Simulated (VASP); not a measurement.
# A few sheets of ScClO in VASP

Aim: model a few sheets of ScClO by a slab and find how far its highest filled level lies below the vacuum.

Calculated with VASP 6.6.1; r2SCAN; plane waves and PAW (Cl, Sc_sv, O).

**1. The starting structure**

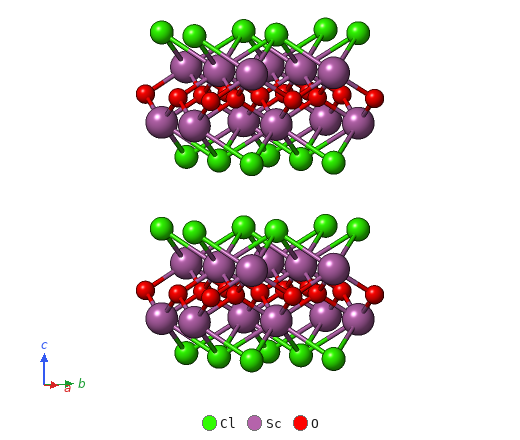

The starting structure, seen from the side, with the c axis up (chlorine green, scandium purple, oxygen red). 2×2×1 cells are drawn. Some periodic images of atoms are drawn too.

The cell holds 12 atoms: 4 Cl, 4 Sc and 4 O. Its edges and angles: a = 3.571 Å, b = 3.571 Å, c = 28.102 Å, α = 90.0°, β = 90.0°, γ = 90.0°. It derives from ScClO. a few sheets cut from a layered arrangement of the crystal. Vacuum lies along c.

As a file:

```cif
data_structure
_symmetry_space_group_name_H-M 'P 1'
_symmetry_Int_Tables_number 1
_cell_length_a 3.5714
_cell_length_b 3.5714
_cell_length_c 28.1015
_cell_angle_alpha 90.000
_cell_angle_beta 90.000
_cell_angle_gamma 90.000
_cell_volume 358.43
loop_
_atom_site_label
_atom_site_type_symbol
_atom_site_fract_x
_atom_site_fract_y
_atom_site_fract_z
_atom_site_occupancy
Cl1 Cl 0.50000 0.00000 0.73311 1
Cl2 Cl 0.00000 0.50000 0.55001 1
Cl3 Cl 0.50000 0.00000 0.44999 1
Cl4 Cl 0.00000 0.50000 0.26689 1
Sc5 Sc 0.00000 0.50000 0.67966 1
Sc6 Sc 0.50000 0.00000 0.60346 1
Sc7 Sc 0.00000 0.50000 0.39654 1
Sc8 Sc 0.50000 0.00000 0.32034 1
O9 O 0.00000 0.00000 0.64156 1
O10 O 0.50000 0.50000 0.64156 1
O11 O 0.00000 0.00000 0.35844 1
O12 O 0.50000 0.50000 0.35844 1
```

**2. Surface relaxation**

All atoms relax at the fixed cell.

Input file INCAR:

```
SYSTEM = ScClO
PREC = Normal
ENCUT = 400
EDIFF = 1E-05
NELM = 120
ISMEAR = 0
SIGMA = 0.05
LREAL = .FALSE.
ALGO = Normal
METAGGA = R2SCAN
LASPH = .TRUE.
NBANDS = 60
LORBIT = 11
LWAVE = .FALSE.
LCHARG = .FALSE.
KPAR = 4
IBRION = 2
NSW = 40
ISIF = 2
EDIFFG = -0.03
POTIM = 0.4
MAXMIX = 40
IDIPOL = 3
LDIPOL = .TRUE.
DIPOL = 0.5 0.5 0.5
```

Input file POSCAR:

```
ScClO
1.0
    3.5713700000      0.0000000000      0.0000000000
    0.0000000000      3.5713700000      0.0000000000
    0.0000000000      0.0000000000     28.1015024813
Cl Sc O
4 4 4
Direct
    0.5000000000      0.0000000000      0.7331103560
    0.0000000000      0.5000000000      0.5500108050
    0.5000000000      0.0000000000      0.4499891950
    0.0000000000      0.5000000000      0.2668896440
    0.0000000000      0.5000000000      0.6796582130
    0.5000000000      0.0000000000      0.6034629480
    0.0000000000      0.5000000000      0.3965370520
    0.5000000000      0.0000000000      0.3203417870
    0.0000000000      0.0000000000      0.6415605800
    0.5000000000      0.5000000000      0.6415605800
    0.0000000000      0.0000000000      0.3584394200
    0.5000000000      0.5000000000      0.3584394200
```

Input file KPOINTS:

```
Automatic mesh
0
Gamma
7 7 1
0 0 0
```

PAW data sets: Cl, Sc_sv and O (PBE family, release 64).

The run is started by

```console
mpirun -np 4 vasp_std
```

Log:

```text
[banner, memory and clock lines left out]
running    4 mpi-ranks, on    1 nodes
 distrk:  each k-point on    1 cores,    4 groups
 distr:  one band on    1 cores,    1 groups

 POSCAR found type information on POSCAR ClScO
 POSCAR found :  3 types and      12 ions
|                                                                             |
|               ----> ADVICE to this user running VASP <----                  |
|                                                                             |
|     You enforced a specific xc type in the INCAR file but a different       |
|     [... a line on the potential file left out ...]
|     I HOPE YOU KNOW WHAT YOU ARE DOING!                                     |
|                                                                             |

 LDA part: xc-table for (None), standard interpolation
 POSCAR, INCAR and KPOINTS ok, starting setup
 FFT: planning ... GRIDC
 FFT: planning ... GRID_SOFT
 FFT: planning ... GRID
 WAVECAR not read
 entering main loop
       N       E                     dE             d eps       ncg     rms          rms(c)
DAV:   1     0.155133766929E+04    0.15513E+04   -0.38335E+04  1376   0.122E+03
DAV:   2     0.182325011977E+03   -0.13690E+04   -0.13364E+04  1384   0.522E+02
DAV:   3    -0.148049989702E+03   -0.33038E+03   -0.31427E+03  2080   0.231E+02
DAV:   4    -0.177285178956E+03   -0.29235E+02   -0.29091E+02  1920   0.893E+01
DAV:   5    -0.178183614554E+03   -0.89844E+00   -0.89506E+00  1920   0.221E+01    0.306E+01
DAV:   6    -0.130870863655E+03    0.47313E+02   -0.68672E+01  1840   0.646E+01    0.105E+01
DAV:   7    -0.131816287956E+03   -0.94542E+00   -0.14824E+01  1952   0.198E+01    0.747E+00
DAV:   8    -0.132096973666E+03   -0.28069E+00   -0.80481E+00  1836   0.157E+01    0.508E+00
DAV:   9    -0.131660063073E+03    0.43691E+00   -0.44046E+00  1848   0.120E+01    0.166E+00
DAV:  10    -0.131647578567E+03    0.12485E-01   -0.28438E-01  1864   0.365E+00    0.600E-01
DAV:  11    -0.131644312621E+03    0.32659E-02   -0.40100E-02  1864   0.128E+00    0.173E-01
DAV:  12    -0.131645777257E+03   -0.14646E-02   -0.29049E-03  1928   0.385E-01    0.871E-02
DAV:  13    -0.131646926437E+03   -0.11492E-02   -0.93846E-04  1896   0.184E-01    0.451E-02
DAV:  14    -0.131647448038E+03   -0.52160E-03   -0.30137E-04  1616   0.980E-02    0.255E-02
DAV:  15    -0.131647959502E+03   -0.51146E-03   -0.14018E-04  1448   0.615E-02    0.259E-02
DAV:  16    -0.131648168725E+03   -0.20922E-03   -0.10941E-04  1536   0.596E-02    0.846E-03
DAV:  17    -0.131648232581E+03   -0.63856E-04   -0.13974E-05   936   0.348E-02    0.126E-02
DAV:  18    -0.131648258053E+03   -0.25472E-04   -0.91187E-06   936   0.397E-02    0.123E-02
DAV:  19    -0.131648279390E+03   -0.21337E-04   -0.11657E-05  1040   0.213E-02    0.484E-03
DAV:  20    -0.131648288019E+03   -0.86295E-05   -0.49757E-06   912   0.200E-02
   1 F= -.13164829E+03 E0= -.13164829E+03  d E =-.131648E+03
 curvature:   0.00 expect dE= 0.000E+00 dE for cont linesearch  0.000E+00
 trial: gam= 0.00000 g(F)=  0.115E-01 g(S)=  0.000E+00 ort = 0.000E+00 (trialstep = 0.100E+01)
 search vector abs. value=  0.115E-01
 bond charge predicted
       N       E                     dE             d eps       ncg     rms          rms(c)
DAV:   1    -0.131632078062E+03    0.16201E-01   -0.12376E+00  1480   0.146E+01    0.477E-01
DAV:   2    -0.131655336423E+03   -0.23258E-01   -0.26210E-01  1672   0.275E+00    0.236E-01
DAV:   3    -0.131655781281E+03   -0.44486E-03   -0.84430E-03  1816   0.783E-01    0.156E-01
DAV:   4    -0.131655795261E+03   -0.13981E-04   -0.27458E-03  1888   0.274E-01    0.144E-01
DAV:   5    -0.131656122711E+03   -0.32745E-03   -0.37457E-04  1584   0.124E-01    0.738E-02
DAV:   6    -0.131656170210E+03   -0.47499E-04   -0.24943E-04  1544   0.795E-02    0.419E-02
DAV:   7    -0.131656096646E+03    0.73564E-04   -0.40521E-05  1292   0.419E-02    0.293E-02
DAV:   8    -0.131656098283E+03   -0.16363E-05   -0.16460E-05   964   0.339E-02
   2 F= -.13165610E+03 E0= -.13165610E+03  d E =-.781026E-02
[...]
3 F= -.13165721E+03 E0= -.13165721E+03  d E =-.892538E-02
[...]
4 F= -.13165723E+03 E0= -.13165723E+03  d E =-.893777E-02
[...]
5 F= -.13166037E+03 E0= -.13166037E+03  d E =-.314052E-02
[...]
6 F= -.13166234E+03 E0= -.13166234E+03  d E =-.511776E-02
[...]
7 F= -.13166264E+03 E0= -.13166264E+03  d E =-.294542E-03
[...]
8 F= -.13166297E+03 E0= -.13166297E+03  d E =-.623334E-03
 curvature:  -0.02 expect dE=-0.128E-04 dE for cont linesearch -0.260E-05
 ZBRENT: interpolating
 opt :   0.7615  next Energy=  -131.663078 (dE=-0.735E-03)
 bond charge predicted
       N       E                     dE             d eps       ncg     rms          rms(c)
DAV:   1    -0.131662863810E+03    0.98986E-04   -0.41622E-02  1524   0.147E+00    0.729E-02
DAV:   2    -0.131662913375E+03   -0.49564E-04   -0.25956E-03  1752   0.385E-01    0.369E-02
DAV:   3    -0.131662914957E+03   -0.15822E-05   -0.26029E-04  1832   0.953E-02    0.804E-03
DAV:   4    -0.131662906649E+03    0.83078E-05   -0.56963E-06   896   0.232E-02
   9 F= -.13166291E+03 E0= -.13166291E+03  d E =-.563104E-03
 curvature:  -0.94 expect dE=-0.122E-03 dE for cont linesearch -0.270E-07
 trial: gam=-0.10003 g(F)=  0.131E-03 g(S)=  0.000E+00 ort = 0.137E-04 (trialstep = 0.977E+00)
 search vector abs. value=  0.193E-03
 reached required accuracy - stopping structural energy minimisation
```

The job ended after 9.3 min (4 MPI ranks of AMD EPYC 7R43, shared host; peak memory 1 GiB).

The logs omit lines about the potential files and the build; timing stands in the text.

From OUTCAR (step 2):

```text
ion  position               nearest neighbor table
   1  0.500  0.000  0.733-   5 2.94   5 2.94   5 2.94   5 2.94
   2  0.000  0.500  0.550-   6 2.94   6 2.94   6 2.94   6 2.94
   3  0.500  0.000  0.450-   7 2.94   7 2.94   7 2.94   7 2.94
   4  0.000  0.500  0.267-   8 2.94   8 2.94   8 2.94   8 2.94
   5  0.000  0.500  0.680-   9 2.08  10 2.08   9 2.08  10 2.08   1 2.94   1 2.94   1 2.94   1 2.94
                             6 3.31   6 3.31   6 3.31   6 3.31
   6  0.500  0.000  0.603-   9 2.08  10 2.08  10 2.08   9 2.08   2 2.94   2 2.94   2 2.94   2 2.94
                             5 3.31   5 3.31   5 3.31   5 3.31
   7  0.000  0.500  0.397-  11 2.08  12 2.08  11 2.08  12 2.08   3 2.94   3 2.94   3 2.94   3 2.94
                             8 3.31   8 3.31   8 3.31   8 3.31
   8  0.500  0.000  0.320-  11 2.08  12 2.08  12 2.08  11 2.08   4 2.94   4 2.94   4 2.94   4 2.94
                             7 3.31   7 3.31   7 3.31   7 3.31
   9  0.000  0.000  0.642-   6 2.08   6 2.08   5 2.08   5 2.08
  10  0.500  0.500  0.642-   6 2.08   6 2.08   5 2.08   5 2.08
  11  0.000  0.000  0.358-   7 2.08   7 2.08   8 2.08   8 2.08
  12  0.500  0.500  0.358-   7 2.08   7 2.08   8 2.08   8 2.08

  LATTYP: Found a simple tetragonal cell.
 ALAT       =     3.5713700000
 C/A-ratio  =     7.8685497390

 Subroutine GETGRP returns: Found 16 space group operations
 (whereof  8 operations were pure point group operations)

The static configuration has the point symmetry D_2d.
 The point group associated with its full space group is D_4h.

 Found     10 irreducible k-points:

   k-points           NKPTS =     10   k-points in BZ     NKDIM =     10   number of bands    NBANDS=     60

   dimension x,y,z NGX =    18 NGY =   18 NGZ =  140
   dimension x,y,z NGXF=    36 NGYF=   36 NGZF=  280

   ENCUT  =  400.0 eV  29.40 Ry    5.42 a.u.   5.82  5.82 45.83*2*pi/ulx,y,z

   NELECT =      96.0000    total number of electrons

 k-points in reciprocal lattice and weights: Automatic mesh
   0.00000000  0.00000000  0.00000000       0.020
   0.14285714  0.00000000  0.00000000       0.082
   0.28571429  0.00000000  0.00000000       0.082
   0.42857143  0.00000000  0.00000000       0.082
   0.14285714  0.14285714  0.00000000       0.082
   0.28571429  0.14285714  0.00000000       0.163
   0.42857143  0.14285714  0.00000000       0.163
   0.28571429  0.28571429  0.00000000       0.082
   0.42857143  0.28571429  0.00000000       0.163
   0.42857143  0.42857143  0.00000000       0.082

 dipolmoment           0.000000      0.000000     -0.000000 electrons x Angstroem

 average (electrostatic) potential at core
       1 -99.2034       2 -99.2293       3 -99.2293       4 -99.2034       5 -56.1791
       6 -56.1722       7 -56.1722       8 -56.1791       9 -79.4682      10 -79.4682
      11 -79.4682      12 -79.4682

 E-fermi :  -2.4184

 k-point     1 :       0.0000    0.0000    0.0000
  band No.  band energies     occupation
    ...
     44      -2.8492      2.00000
     45      -2.8492      2.00000
     46      -2.8220      2.00000
     47      -2.8035      2.00000
     48      -2.8035      2.00000
     49       1.9364      0.00000
     50       1.9368      0.00000
     51       2.0678      0.00000
     52       2.1185      0.00000
     53       2.2604      0.00000
    ...

 k-point     2 :       0.1429    0.0000    0.0000
  band No.  band energies     occupation
    ...
     44      -3.0803      2.00000
     45      -3.0322      2.00000
     46      -2.9658      2.00000
     47      -2.9108      2.00000
     48      -2.8115      2.00000
     49       2.0700      0.00000
     50       2.0733      0.00000
     51       2.1181      0.00000
     52       2.1616      0.00000
     53       2.4517      0.00000
    ...

 k-point     3 :       0.2857    0.0000    0.0000
  band No.  band energies     occupation
    ...
     44      -3.1864      2.00000
     45      -3.1281      2.00000
     46      -3.1060      2.00000
     47      -3.0561      2.00000
     48      -3.0284      2.00000
     49       2.1255      0.00000
     50       2.1473      0.00000
     51       2.3175      0.00000
     52       2.3299      0.00000
     53       2.5797      0.00000
    ...

  Total       -3.8445692     -3.8445692     -2.5254889      0.0000000      0.0000000     -0.0000000
  in kB      -17.1853758    -17.1853758    -11.2890347      0.0000000      0.0000000     -0.0000000
  external PRESSURE =     -15.2199288 kB  Pullay stress =       0.0000000 kB

  energy-cutoff  :      400.00
  volume of cell :      358.43
      direct lattice vectors                 reciprocal lattice vectors
     3.571370000  0.000000000  0.000000000     0.280004592  0.000000000  0.000000000
     0.000000000  3.571370000  0.000000000     0.000000000  0.280004592  0.000000000
     0.000000000  0.000000000 28.101502481     0.000000000  0.000000000  0.035585286

 POSITION                                       TOTAL-FORCE (eV/Angst)
 -----------------------------------------------------------------------------------
      1.78568      0.00000     20.57259        -0.000000     -0.000000      0.002223
      0.00000      1.78568     15.49364        -0.000000     -0.000000     -0.019589
      1.78568      0.00000     12.60786        -0.000000      0.000000      0.019589
      0.00000      1.78568      7.52891         0.000000      0.000000     -0.002223
      0.00000      1.78568     19.08364        -0.000000     -0.000000     -0.010409
      1.78568      3.57137     16.97261         0.000000     -0.000000     -0.003224
      0.00000      1.78568     11.12889        -0.000000      0.000000      0.003224
      1.78568      3.57137      9.01786        -0.000000     -0.000000      0.010409
      0.00000      3.57137     18.02762        -0.000000      0.000000      0.024362
      1.78568      1.78568     18.02762        -0.000000      0.000000      0.024362
      0.00000      3.57137     10.07388        -0.000000      0.000000     -0.024362
      1.78568      1.78568     10.07388        -0.000000      0.000000     -0.024362
 -----------------------------------------------------------------------------------
    total drift:                                0.000000      0.000000     -0.000000

  FREE ENERGIE OF THE ION-ELECTRON SYSTEM (eV)
  ---------------------------------------------------
  free  energy   TOTEN  =      -131.6629066490 eV

  energy  without entropy=     -131.6629066490  energy(sigma->0) =     -131.66290665

 reached required accuracy - stopping structural energy minimisation

 vacuum level on the upper side and lower side of the slab         5.162         5.162

 total charge
# of ion       s       p       d       tot
------------------------------------------
    1        1.602   3.571   0.000   5.172
    2        1.603   3.571   0.000   5.174
    3        1.603   3.571   0.000   5.174
    4        1.602   3.571   0.000   5.172
    5        2.176   6.181   0.988   9.345
    6        2.176   6.182   0.989   9.347
    7        2.176   6.182   0.989   9.347
    8        2.176   6.181   0.988   9.345
    9        1.598   3.584   0.000   5.181
   10        1.598   3.584   0.000   5.181
   11        1.598   3.584   0.000   5.181
   12        1.598   3.584   0.000   5.181
--------------------------------------------------
tot         21.504  53.344   3.954  78.802

[... 3 further parts left out ...]
```

CONTCAR:

```
ScClO
   1.00000000000000
     3.5713699999999999    0.0000000000000000    0.0000000000000000
     0.0000000000000000    3.5713699999999999    0.0000000000000000
     0.0000000000000000    0.0000000000000000   28.1015024812999989
  Cl              Sc              O
     4     4     4
Direct
     0.5000000000000000    0.0000000000000000    0.7320815206835271
     0.0000000000000000    0.5000000000000000    0.5513455793143878
     0.5000000000000000    0.0000000000000000    0.4486544206856124
     0.0000000000000000    0.5000000000000000    0.2679184793164731
     0.0000000000000000    0.5000000000000000    0.6790968683222093
     0.5000000000000000    1.0000000000000000    0.6039753533403482
     0.0000000000000000    0.5000000000000000    0.3960246466596516
     0.5000000000000000    1.0000000000000000    0.3209031316777907
     0.0000000000000000    1.0000000000000000    0.6415181848434993
     0.5000000000000000    0.5000000000000000    0.6415181848434993
     0.0000000000000000    1.0000000000000000    0.3584818151565008
     0.5000000000000000    0.5000000000000000    0.3584818151565008
```

The gap is read on the k-mesh alone, so it is an upper bound where the band edges lie off the mesh. The PAW data sets were made with PBE, which is usual practice but a small mismatch for other functionals. The run keeps the 16 symmetry operations of its start, so it cannot find a distortion of lower symmetry.

Relaxation path:

| step | energy less that of the first step (eV) | largest force (eV/Å) |
| --- | --- | --- |
| 1 | 0.0000 | 0.2673 |
| 2 | -0.0078 | 0.1397 |
| 3 | -0.0089 | 0.1366 |
| 4 | -0.0089 | 0.1360 |
| 5 | -0.0121 | 0.0994 |
| 6 | -0.0141 | 0.1074 |
| 7 | -0.0143 | 0.0331 |
| 8 | -0.0147 | 0.0495 |
| 9 | -0.0146 | 0.0244 |

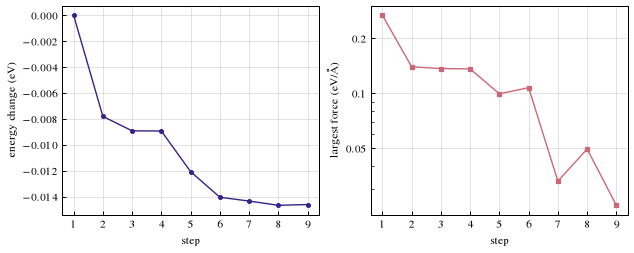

Energy and largest force along the relaxation.

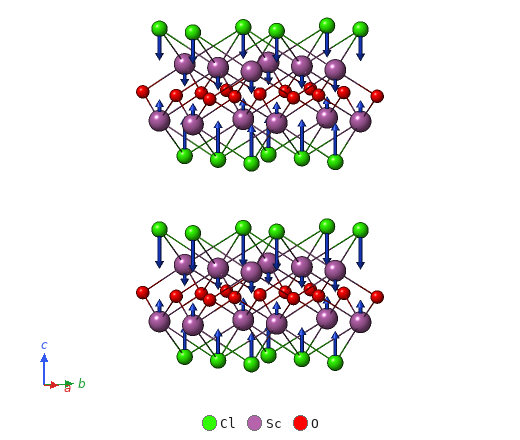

Displacements in the relaxation, exaggerated; the longest in the cell stands for 0.04 Å. 2×2×1 cells are drawn. Some periodic images of atoms are drawn too.

The atoms that moved most (Å):

| atom | dx | dy | dz | length |
| --- | --- | --- | --- | --- |
| Cl3 | 0.000 | 0.000 | -0.038 | 0.038 |
| Cl2 | 0.000 | 0.000 | 0.038 | 0.038 |
| Cl4 | 0.000 | 0.000 | 0.029 | 0.029 |
| Cl1 | 0.000 | 0.000 | -0.029 | 0.029 |
| Sc5 | 0.000 | 0.000 | -0.016 | 0.016 |
| Sc8 | 0.000 | 0.000 | 0.016 | 0.016 |
| Sc7 | 0.000 | 0.000 | -0.014 | 0.014 |
| Sc6 | 0.000 | 0.000 | 0.014 | 0.014 |

Final coordinates:

```xyz
12
Lattice="3.5714 0.0000 0.0000 0.0000 3.5714 0.0000 0.0000 0.0000 28.1015" Properties=species:S:1:pos:R:3
Cl    1.7857    0.0000   20.5726
Cl    0.0000    1.7857   15.4936
Cl    1.7857    0.0000   12.6079
Cl    0.0000    1.7857    7.5289
Sc    0.0000    1.7857   19.0836
Sc    1.7857    0.0000   16.9726
Sc    0.0000    1.7857   11.1289
Sc    1.7857    0.0000    9.0179
O     0.0000    0.0000   18.0276
O     1.7857    1.7857   18.0276
O     0.0000    0.0000   10.0739
O     1.7857    1.7857   10.0739
```

Numbers from this step:

```yaml
electronic_cycles: 80
electrons: 96
free_energy_toten: -131.6629 eV
fermi_energy: -2.418 eV
metallic: no
dipole_moment: 0, 0, 0 e·Å
gap_on_the_k_mesh: 4.591 eV
least_direct_gap_on_the_k_mesh: 4.740 eV
```

The run ended after 9 ionic steps, 0.015 eV below its first step, once the forces on the free atoms met EDIFFG = -0.03.

(Part 1 of 2 ends here.)

[Lines on the potential files, build, host, timing and source positions are cut from VASP's logs without a mark.]

[Logs are printed without paths, hosts, clocks, repeated set-up lines and the standing remarks that a program may print on its own settings, such as how far it seeks lower states.]

[Hosts, paths, dates, database ids (printed as entryN), source tags and the programs' standing remarks are cut or masked in the printed files.]

[Runs that stopped without an error message from VASP are left out.]

[In band tables of VASP the shares of atoms and orbitals are scaled to a sum of 1 inside the atoms' spheres.]
